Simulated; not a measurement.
# Run report: Sr$_{15}$YbO$_{16}$ (charge +1), single-point calculation (part 1 of 2)

System: Sr$_{15}$YbO$_{16}$ (defect cell, 32 atoms in the cell, total charge +1).
Method: DFT PBE, scalar-relativistic, plane waves, PAW, spin-polarised.

The structure derives from a Materials Project entry. It belongs to a series of runs on one base structure; here: search for the state of the open shells. Figures and captions count atoms from 1; the log counts them from 0 in places.

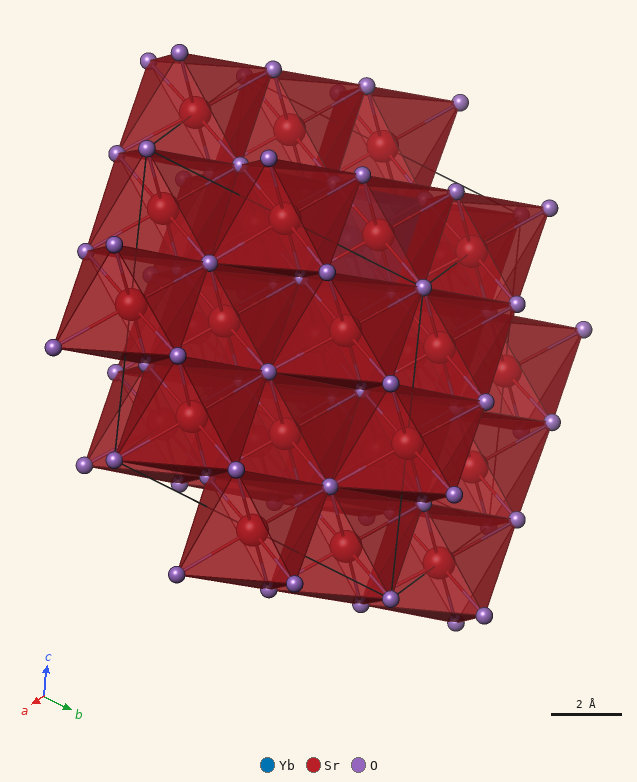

*The input geometry (polyhedral view of the cell of the calculation, seen slightly off an axis; polyhedra are completed across the faces of the cell). An atom can appear more than once, as a periodic image.*

### Key numbers

```csv
quantity,value
outcome,converged
electrons treated,269
free energy,−76092.5889 eV
Fermi energy,8.008 eV
gap on the k-point mesh,0.10 eV
net moment of the cell,1.00 μB
integrated absolute moment,1.09 μB
largest force (length of the vector),0.819 eV/Å
hardware,"8 threads of Arm Neoverse V2, 112 GiB of memory available, shared host"
wall time,46 s (CPU time 5.5 min)
peak memory,0.81 GiB
```

### Notes

The k-point mesh is coarse (a preliminary or cheap run), so energies and forces are approximate. The electronic state found may not be the lowest one. The program warns: the state was not tested for a lower one. The cell is charged and computed with a neutralising background, so its energy and pressure depend on the cell and aren't those of a real crystal. So coarse a mesh can miss the band edges, so the true gap of this method can be much smaller, or zero.

### Input file
```yaml
crystal:
  lattice:
    - [-5.1949040411, 5.1949040411, -5.1949040411]
    - [5.1949040411, 5.1949040411, 5.1949040411]
    - [5.1949040411, -5.1949040411, -5.1949040411]
  atoms:
    - { symbol: Yb, position: [0.25, 0.5, 0.75], spin: 1.0 }
    - { symbol: Sr, position: [0.001138287, 0.748861713, 0.75] }
    - { symbol: Sr, position: [0.498861713, 0.5, 0.501138287] }
    - { symbol: Sr, position: [0.75, 0.0, 0.75] }
    - { symbol: Sr, position: [0.25, 0.748861713, 0.501138287] }
    - { symbol: Sr, position: [0.498861713, 0.251138287, 0.75] }
    - { symbol: Sr, position: [0.001138287, 0.002276574, 0.501138287] }
    - { symbol: Sr, position: [0.75, 0.5, 0.25] }
    - { symbol: Sr, position: [0.498861713, 0.748861713, 0.247723426] }
    - { symbol: Sr, position: [0.752276574, 0.251138287, 0.501138287] }
    - { symbol: Sr, position: [0.001138287, 0.5, -0.001138287] }
    - { symbol: Sr, position: [0.25, 0.0, 0.25] }
    - { symbol: Sr, position: [0.001138287, 0.251138287, 0.252276574] }
    - { symbol: Sr, position: [0.747723426, 0.748861713, -0.001138287] }
    - { symbol: Sr, position: [0.498861713, -0.002276574, -0.001138287] }
    - { symbol: Sr, position: [0.25, 0.251138287, -0.001138287] }
    - { symbol: O, position: [0.25, 0.7415768657, -0.0084231343] }
    - { symbol: O, position: [0.0, 0.0, 0.0] }
    - { symbol: O, position: [0.4915768657, 0.7415768657, 0.75] }
    - { symbol: O, position: [0.75, 0.25, 0.0] }
    - { symbol: O, position: [0.25, 0.0, 0.75] }
    - { symbol: O, position: [0.4915768657, 0.5, -0.0084231343] }
    - { symbol: O, position: [0.0084231343, 0.2584231343, 0.75] }
    - { symbol: O, position: [0.75, 0.75, 0.5] }
    - { symbol: O, position: [0.5, 0.0, 0.5] }
    - { symbol: O, position: [0.75, 0.5, 0.75] }
    - { symbol: O, position: [0.0, 0.75, 0.25] }
    - { symbol: O, position: [0.25, 0.2584231343, 0.5084231343] }
    - { symbol: O, position: [0.0084231343, 0.5, 0.5084231343] }
    - { symbol: O, position: [0.75, 0.0, 0.25] }
    - { symbol: O, position: [0.5, 0.25, 0.25] }
    - { symbol: O, position: [0.25, 0.5, 0.25] }
  host:
    lattice:
      - [0.0, 2.5974520205, 2.5974520205]
      - [2.5974520205, 0.0, 2.5974520205]
      - [2.5974520205, 2.5974520205, 0.0]
    atoms:
      - { symbol: Sr, position: [0.5, 0.5, 0.5] }
      - { symbol: O, position: [0.0, 0.0, 0.0] }
total_charge: 1
basis:
  ecutwfc: 420
  xc_grid: 2
kpoints:
  mp_grid: { grid: [1, 1, 1], shift: [0.0, 0.0, 0.0] }
hamiltonian:
  xc: pbe
scf:
  occupations: { method: gaussian, width: 0.02 }
output:
  forces: true
  stress: false
  eigenvalues: true
  populations: true
  hubbard: { sites: [{ species: Yb, l: f }] }
magnetization:
  spin_polarized: true
```

Launch command:
```bash
dft run input.yaml --threads 8 --pin off --max-ram 16384MiB --backend cpu --events-out ev --progress --plain --runs-dir out
```

### Log
```
Warning: where an SCF of this run starts from atoms to list the orders of its open shells, Yb (site 0, from 0) starts with 0.44 μB on its 4f shell and 0.44 μB on its 5d shell, in the place of the 1.00 μB that the deck gives it: its open shells can hold no more by Hund's first rule. To start from spheres of the given moment, type scf.initial_density.shell_occupations: []
Yb: projections on atomic orbitals take those of the free atom [Kr 4d10] 4f14 5s2 5p6 5d0 6s2, of charge +0.00 (hamiltonian.pseudopotentials.projection_atoms); the dataset's partial waves leave at most 1.5e-4 of an orbital's norm unspanned inside its sphere
Engine: dft, aarch64-unknown-linux-gnu
Pseudopotentials: kind: paw
Pseudopotential: Yb, paw, valence charge 24, recommended cutoff 420 eV (normal), Yb.paw
Pseudopotential: Sr, paw, valence charge 10, recommended cutoff 420 eV (normal), Sr.paw
Pseudopotential: O, paw, valence charge 6, recommended cutoff 420 eV (normal), O.paw
Functional definition: PBE
  parameter kappa = 0.804
  parameter beta = 0.06672455060314922
  exchange = pbe_x(kappa = kappa, mu = beta*pi^2/3)
  correlation = pbe_c(beta = beta)
Crystal: 32 atoms, lattice volume = 560.780 Å³
Basis set: ecut = 420 eV, 10889 PW (Γ), exchange–correlation on 128×128×128 points (8 copies of the dense FFT grid, shifted against one another)
Bands: 167, of which v1, the nominal top of the filled ones, is band 135 counted from 1 (134 counted from 0)
Symmetry: 48 space group operations
Space group: Im-3m (ITA 229), of the structure as read, at distance tolerance 8.2e-5 Å
Magnetic group: BNS 229.140 (UNI 1642), of the structure as read, at distance tolerance 8.2e-5 Å
k-points: 1
Non-local potential: Yb, projectors of the file, l = 0: 3, l = 1: 2, l = 2: 2, l = 3: 3
Non-local potential: Sr, projectors of the file, l = 0: 3, l = 1: 2, l = 2: 2
Non-local potential: O, projectors of the file, l = 0: 2, l = 1: 2, l = 2: 1
PAW form: soft (Blöchl's): semilocal exchange-correlation on the pseudo side does not see the compensation charge
PAW one-centre angular grid: Yb, 590 points (default); XC on 64 Gauss nodes
PAW one-centre angular grid: Sr, 110 points (default); XC on 64 Gauss nodes
PAW one-centre angular grid: O, 110 points (default); XC on 64 Gauss nodes
Initial density: superposition of atomic densities (chi_scale 0.1, normalization cell, long waves kept (reshape's long-wave potential 0.25 eV rms))
Starting moments: Σ|m| = 1 μB on 1 of 32 sites
Initial wavefunctions: pseudopotential atomic-orbital guess
Functional: x = pbe(κ = 0.804, μ = 0.2195149727645171), c = pbe(β = 0.06672455060314922)
SCF iter   1: F=—  HF=-76100.490968 eV  |F-HF|=—  |Δ(HF+E_count)|=         —  Δρ=4.09e-2 (↑3.76e-2 ↓4.09e-2)  dr2=4.38e1  dr2_m=8.69e-2  M=1.000 μB ∫|m|=1.032 μB  β_m=0.30  ethr=3.10e-3  ⟨swp⟩=13.0  Hψ=1994  notcnv=0
Mixer restart at iter 1: flushing history
preconditioner: auto → Resta (q_TF=auto, 2.414 Å⁻¹)  ε∞=3.9  [insulator: Δε(μ)=1.406 eV  Ē_g=14.128 eV  σ=0.020 eV  W_gap=0.66  n_scr=134 (ndim 8)  ℏωp=24.1 eV  f_vac=0.000  D(μ)=77.13/eV (n_scr^D=1204)  ε∞_Penn≈3.9]
spin=Collinear: Resta preconditioning applied to the charge; magnetization (m = ρ↑ − ρ↓) channel mixes plain (no charge-response kernel on spin).
SCF iter   2: F=—  HF=-76095.068114 eV  |F-HF|=—  |Δ(HF+E_count)|=    5.42e0  Δρ=1.81e-2 (↑1.70e-2 ↓1.81e-2)  dr2=1.19e1  dr2_m=1.16e-1  M=1.000 μB ∫|m|=1.007 μB  β_m=0.39  ethr=3.10e-3  ⟨swp⟩=3.0  Hψ=672  notcnv=0  defer=56
SCF iter   3: F=—  HF=-76092.908712 eV  |F-HF|=—  |Δ(HF+E_count)|=    2.16e0  Δρ=1.16e-2 (↑9.31e-3 ↓1.16e-2)  dr2=4.36e0  dr2_m=5.06e-2  M=1.000 μB ∫|m|=1.012 μB  β_m=0.50  ethr=3.10e-3  ⟨swp⟩=3.0  Hψ=512  notcnv=0  defer=56
SCF iter   4: F=—  HF=-76092.522312 eV  |F-HF|=—  |Δ(HF+E_count)|=   3.86e-1  Δρ=8.45e-3 (↑5.29e-3 ↓8.45e-3)  dr2=7.41e-1  dr2_m=2.33e-2  M=1.000 μB ∫|m|=1.023 μB  β_m=0.42  ethr=1.62e-3  ⟨swp⟩=4.0  Hψ=678  notcnv=0  defer=56
SCF iter   5: F=—  HF=-76092.416296 eV  |F-HF|=—  |Δ(HF+E_count)|=   1.06e-1  Δρ=3.01e-3 (↑2.81e-3 ↓3.01e-3)  dr2=1.54e-1  dr2_m=1.38e-3  M=1.000 μB ∫|m|=1.036 μB  β_m=0.71  ethr=2.75e-4  ⟨swp⟩=3.0  Hψ=666  notcnv=0  defer=56
SCF iter   6: F=—  HF=-76092.529275 eV  |F-HF|=—  |Δ(HF+E_count)|=   1.13e-1  Δρ=2.21e-3 (↑1.65e-3 ↓2.21e-3)  dr2=7.10e-2  dr2_m=2.79e-3  M=1.000 μB ∫|m|=1.049 μB  β_m=0.63  ethr=5.73e-5  ⟨swp⟩=3.0  Hψ=672  notcnv=0  defer=56
SCF iter   7: F=—  HF=-76092.537568 eV  |F-HF|=—  |Δ(HF+E_count)|=   8.29e-3  Δρ=1.13e-3 (↑6.30e-4 ↓1.13e-3)  dr2=1.29e-2  dr2_m=1.55e-3  M=1.000 μB ∫|m|=1.056 μB  β_m=0.81  ethr=2.64e-5  ⟨swp⟩=3.0  Hψ=618  notcnv=0  defer=56
SCF iter   8: F=—  HF=-76092.545005 eV  |F-HF|=—  |Δ(HF+E_count)|=   7.44e-3  Δρ=7.99e-4 (↑3.60e-4 ↓7.99e-4)  dr2=8.01e-3  dr2_m=3.37e-4  M=1.000 μB ∫|m|=1.061 μB  β_m=0.83  ethr=4.80e-6  ⟨swp⟩=3.0  Hψ=618  notcnv=0  defer=56
SCF iter   9: F=—  HF=-76092.545271 eV  |F-HF|=—  |Δ(HF+E_count)|=   2.66e-4  Δρ=1.67e-4 (↑8.34e-5 ↓1.67e-4)  dr2=3.12e-4  dr2_m=2.80e-5  M=1.000 μB ∫|m|=1.064 μB  β_m=0.91  ethr=2.98e-6  ⟨swp⟩=3.0  Hψ=642  notcnv=0  defer=56
SCF iter  10: F=—  HF=-76092.545378 eV  |F-HF|=—  |Δ(HF+E_count)|=   1.08e-4  Δρ=1.64e-4 (↑1.20e-4 ↓1.64e-4)  dr2=4.17e-4  dr2_m=5.40e-6  M=1.000 μB ∫|m|=1.066 μB  β_m=0.69  ethr=1.16e-7  ⟨swp⟩=2.0  Hψ=630  notcnv=0  defer=56
SCF iter  11: F=—  HF=-76092.545306 eV  |F-HF|=—  |Δ(HF+E_count)|=   7.18e-5  Δρ=2.63e-5 (↑2.16e-5 ↓2.63e-5)  dr2=1.09e-5  dr2_m=6.75e-7  M=1.000 μB ∫|m|=1.067 μB  β_m=0.75  ethr=1.16e-7  ⟨swp⟩=2.0  Hψ=548  notcnv=0  defer=56
SCF iter  12: F=—  HF=-76092.545279 eV  |F-HF|=—  |Δ(HF+E_count)|=   2.76e-5  Δρ=7.57e-6 (↑7.57e-6 ↓5.87e-6)  dr2=8.72e-7  dr2_m=3.50e-8  M=1.000 μB ∫|m|=1.067 μB  β_m=0.78  ethr=4.06e-9  ⟨swp⟩=2.0  Hψ=572  notcnv=0  defer=56
SCF iter  13: F=—  HF=-76092.545279 eV  |F-HF|=—  |Δ(HF+E_count)|=   3.76e-7  Δρ=5.01e-6 (↑2.26e-6 ↓5.01e-6)  dr2=2.81e-7  dr2_m=1.64e-8  M=1.000 μB ∫|m|=1.067 μB  β_m=0.69  ethr=3.24e-10  ⟨swp⟩=2.0  Hψ=549  notcnv=0  defer=56
SCF iter  14: F=—  HF=-76092.545279 eV  |F-HF|=—  |Δ(HF+E_count)|=   4.71e-8  Δρ=2.25e-6 (↑9.00e-7 ↓2.25e-6)  dr2=5.56e-8  dr2_m=5.20e-9  M=1.000 μB ∫|m|=1.067 μB  β_m=0.69  ethr=1.04e-10  ⟨swp⟩=3.0  Hψ=606  notcnv=0  defer=56
SCF iter  15: F=—  HF=-76092.545279 eV  |F-HF|=—  |Δ(HF+E_count)|=   1.71e-8  Δρ=4.33e-7 (↑3.36e-7 ↓4.33e-7)  dr2=2.94e-9  dr2_m=2.46e-10  M=1.000 μB ∫|m|=1.067 μB  β_m=0.82  ethr=2.07e-11  ⟨swp⟩=2.0  Hψ=601  notcnv=0  defer=56
SCF iter  16: F=-76092.545279 eV  HF=-76092.545279 eV  |F-HF|=8.19e-8  |Δ(HF+E_count)|=   3.52e-9  Δρ=3.22e-6 (↑1.11e-7 ↓3.22e-6)  dr2=7.06e-8  dr2_m=1.30e-8  M=1.000 μB ∫|m|=1.067 μB  ethr=1.09e-12  ⟨swp⟩=15.5  Hψ=2339  notcnv=0
SCF 1 converged in 16 iterations: F = -76092.545279 eV  dr2 = 7.06e-8
  greatest PAW one-centre occupation: 0.997 electrons in one spin orbital (limit 2), on the Yb atom at site 0 (counted from 0), in its partial waves of l = 0
Symmetry: 12 space group operations
Initial density: read from a saved state, or passed on in memory by an earlier SCF of this step, an earlier step, the calling program or the single point that the run made first
Starting moments: Σ|m| = 1 μB on 1 of 32 sites; this step starts from the density that it was given
iter 1 solved again at ethr=3.61e-11 eV; its pass at ethr=3.72e-7 eV (dr2=9.71e-8 eV) is discarded
SCF iter   1: F=—  HF=-76092.545279 eV  |F-HF|=—  |Δ(HF+E_count)|=         —  Δρ=3.22e-6 (↑1.11e-7 ↓3.22e-6)  dr2=7.06e-8  dr2_m=1.30e-8  M=1.000 μB ∫|m|=1.067 μB  ethr=3.61e-11  ⟨swp⟩=2.0  Hψ=4157  notcnv=0
preconditioner: auto → Resta (q_TF=auto, 2.414 Å⁻¹)  ε∞=3.8  [insulator: Δε(μ)=3.056 eV  Ē_g=14.365 eV  σ=0.020 eV  W_gap=0.67  n_scr=134 (ndim 8)  ℏωp=24.1 eV  f_vac=0.000  D(μ)=77.13/eV (n_scr^D=1204)  ε∞_Penn≈3.8]
spin=Collinear: Resta preconditioning applied to the charge; magnetization (m = ρ↑ − ρ↓) channel mixes plain (no charge-response kernel on spin).
SCF iter   2: F=—  HF=-76092.559827 eV  |F-HF|=—  |Δ(HF+E_count)|=   1.45e-2  Δρ=1.17e-3 (↑3.11e-4 ↓1.17e-3)  dr2=1.00e-2  dr2_m=1.88e-3  M=1.000 μB ∫|m|=1.077 μB  ethr=3.72e-7  ⟨swp⟩=2.0  Hψ=1545  notcnv=0
SCF iter   3: F=—  HF=-76092.559359 eV  |F-HF|=—  |Δ(HF+E_count)|=   4.68e-4  Δρ=1.97e-4 (↑5.73e-5 ↓1.97e-4)  dr2=2.22e-4  dr2_m=5.13e-5  M=1.000 μB ∫|m|=1.075 μB  ethr=3.72e-7  ⟨swp⟩=2.0  Hψ=788  notcnv=0
SCF iter   4: F=—  HF=-76092.559340 eV  |F-HF|=—  |Δ(HF+E_count)|=   1.93e-5  Δρ=2.64e-5 (↑5.55e-6 ↓2.64e-5)  dr2=3.94e-6  dr2_m=1.01e-6  M=1.000 μB ∫|m|=1.075 μB  ethr=1.90e-7  ⟨swp⟩=2.0  Hψ=678  notcnv=0
SCF iter   5: F=—  HF=-76092.559340 eV  |F-HF|=—  |Δ(HF+E_count)|=   7.01e-8  Δρ=1.10e-5 (↑6.86e-7 ↓1.10e-5)  dr2=9.16e-7  dr2_m=1.57e-7  M=1.000 μB ∫|m|=1.075 μB  ethr=2.97e-9  ⟨swp⟩=2.0  Hψ=777  notcnv=0
SCF iter   6: F=—  HF=-76092.559340 eV  |F-HF|=—  |Δ(HF+E_count)|=   2.37e-8  Δρ=4.00e-6 (↑1.94e-7 ↓4.00e-6)  dr2=1.03e-7  dr2_m=2.03e-8  M=1.000 μB ∫|m|=1.075 μB  ethr=6.39e-10  ⟨swp⟩=1.0  Hψ=676  notcnv=0
SCF iter   7: F=-76092.559340 eV  HF=-76092.559340 eV  |F-HF|=4.66e-10  |Δ(HF+E_count)|=   3.10e-9  Δρ=3.32e-7 (↑1.04e-7 ↓3.32e-7)  dr2=6.56e-10  dr2_m=1.85e-10  M=1.000 μB ∫|m|=1.075 μB  ethr=3.72e-11  ⟨swp⟩=1.5  Hψ=693  notcnv=0
SCF iter   8: F=-76092.559340 eV  HF=-76092.559340 eV  |F-HF|=4.66e-10  |Δ(HF+E_count)|=  2.91e-11  Δρ=3.35e-7 (↑1.14e-7 ↓3.35e-7)  dr2=6.46e-10  dr2_m=1.96e-10  M=1.000 μB ∫|m|=1.075 μB  ethr=1.00e-12  ⟨swp⟩=2.0  Hψ=948  notcnv=0
SCF 2 converged in 8 iterations: F = -76092.559340 eV  dr2 = 6.46e-10
Initial wavefunctions: those read from a saved state, or passed on in memory by an earlier step or the calling program
iter 1 solved again at ethr=1.00e-12 eV; its pass at ethr=3.10e-3 eV (dr2=1.16e-9 eV) is discarded
SCF iter   1: F=—  HF=-76092.559340 eV  |F-HF|=—  |Δ(HF+E_count)|=         —  Δρ=3.36e-7 (↑1.12e-7 ↓3.36e-7)  dr2=6.45e-10  dr2_m=1.96e-10  M=1.000 μB ∫|m|=1.075 μB  β_m=0.30  ethr=1.00e-12  ⟨swp⟩=2.0  Hψ=1266  notcnv=0
preconditioner: auto → Resta (q_TF=auto, 2.414 Å⁻¹)  ε∞=3.8  [insulator: Δε(μ)=3.048 eV  Ē_g=14.368 eV  σ=0.020 eV  W_gap=0.50  n_scr=134 (ndim 8)  ℏωp=24.1 eV  f_vac=0.000  D(μ)=56.47/eV (n_scr^D=682)  ε∞_Penn≈3.8]
spin=Collinear: Resta preconditioning applied to the charge; magnetization (m = ρ↑ − ρ↓) channel mixes plain (no charge-response kernel on spin).
SCF iter   2: F=-76092.559340 eV  HF=-76092.559340 eV  |F-HF|=9.71e-9  |Δ(HF+E_count)|=  2.04e-10  Δρ=9.65e-7 (↑8.30e-8 ↓9.65e-7)  dr2=6.91e-9  dr2_m=1.03e-9  M=1.000 μB ∫|m|=1.075 μB  ethr=1.00e-12  ⟨swp⟩=16.0  Hψ=1547  notcnv=0
SCF 3 converged in 2 iterations: F = -76092.559340 eV  dr2 = 6.91e-9
Symmetry: 4 space group operations
iter 1 solved again at ethr=1.61e-11 eV; its pass at ethr=3.72e-7 eV (dr2=4.34e-8 eV) is discarded
SCF iter   1: F=—  HF=-76092.559340 eV  |F-HF|=—  |Δ(HF+E_count)|=         —  Δρ=9.69e-7 (↑8.39e-8 ↓9.69e-7)  dr2=6.96e-9  dr2_m=1.04e-9  M=1.000 μB ∫|m|=1.075 μB  ethr=1.61e-11  ⟨swp⟩=2.0  Hψ=4169  notcnv=0
spin=Collinear: Resta preconditioning applied to the charge; magnetization (m = ρ↑ − ρ↓) channel mixes plain (no charge-response kernel on spin).
SCF iter   2: F=—  HF=-76092.589024 eV  |F-HF|=—  |Δ(HF+E_count)|=   2.97e-2  Δρ=3.56e-4 (↑3.56e-4 ↓2.19e-4)  dr2=4.12e-4  dr2_m=2.00e-4  M=1.000 μB ∫|m|=1.097 μB  ethr=3.72e-7  ⟨swp⟩=2.0  Hψ=1687  notcnv=0
SCF iter   3: F=—  HF=-76092.588895 eV  |F-HF|=—  |Δ(HF+E_count)|=   1.29e-4  Δρ=8.86e-5 (↑2.38e-5 ↓8.86e-5)  dr2=4.05e-5  dr2_m=1.14e-5  M=1.000 μB ∫|m|=1.095 μB  ethr=3.72e-7  ⟨swp⟩=2.0  Hψ=932  notcnv=0
SCF iter   4: F=—  HF=-76092.588891 eV  |F-HF|=—  |Δ(HF+E_count)|=   3.72e-6  Δρ=4.32e-5 (↑3.28e-6 ↓4.32e-5)  dr2=1.23e-5  dr2_m=2.40e-6  M=1.000 μB ∫|m|=1.094 μB  ethr=3.99e-8  ⟨swp⟩=1.0  Hψ=676  notcnv=0
SCF iter   5: F=—  HF=-76092.588891 eV  |F-HF|=—  |Δ(HF+E_count)|=   3.54e-7  Δρ=3.03e-6 (↑2.75e-6 ↓3.03e-6)  dr2=1.47e-7  dr2_m=5.77e-9  M=1.000 μB ∫|m|=1.094 μB  ethr=9.37e-9  ⟨swp⟩=2.0  Hψ=678  notcnv=0
SCF iter   6: F=—  HF=-76092.588891 eV  |F-HF|=—  |Δ(HF+E_count)|=   2.91e-8  Δρ=1.61e-6 (↑2.68e-7 ↓1.61e-6)  dr2=1.45e-8  dr2_m=3.38e-9  M=1.000 μB ∫|m|=1.094 μB  ethr=3.72e-11  ⟨swp⟩=2.0  Hψ=713  notcnv=0
SCF iter   7: F=—  HF=-76092.588891 eV  |F-HF|=—  |Δ(HF+E_count)|=  6.55e-10  Δρ=2.43e-6 (↑8.24e-8 ↓2.43e-6)  dr2=4.10e-8  dr2_m=7.45e-9  M=1.000 μB ∫|m|=1.094 μB  ethr=1.21e-11  ⟨swp⟩=1.0  Hψ=676  notcnv=0
SCF iter   8: F=-76092.588891 eV  HF=-76092.588891 eV  |F-HF|=2.07e-9  |Δ(HF+E_count)|=   1.14e-9  Δρ=5.34e-7 (↑3.48e-8 ↓5.34e-7)  dr2=1.91e-9  dr2_m=3.89e-10  M=1.000 μB ∫|m|=1.094 μB  ethr=3.00e-11  ⟨swp⟩=1.0  Hψ=676  notcnv=0
SCF iter   9: F=-76092.588891 eV  HF=-76092.588891 eV  |F-HF|=2.08e-9  |Δ(HF+E_count)|=  1.46e-11  Δρ=5.34e-7 (↑3.37e-8 ↓5.34e-7)  dr2=1.91e-9  dr2_m=3.88e-10  M=1.000 μB ∫|m|=1.094 μB  ethr=1.00e-12  ⟨swp⟩=2.0  Hψ=799  notcnv=0
SCF 4 converged in 9 iterations: F = -76092.588891 eV  dr2 = 1.91e-9
iter 1 solved again at ethr=1.00e-12 eV; its pass at ethr=3.10e-3 eV (dr2=2.65e-9 eV) is discarded
```
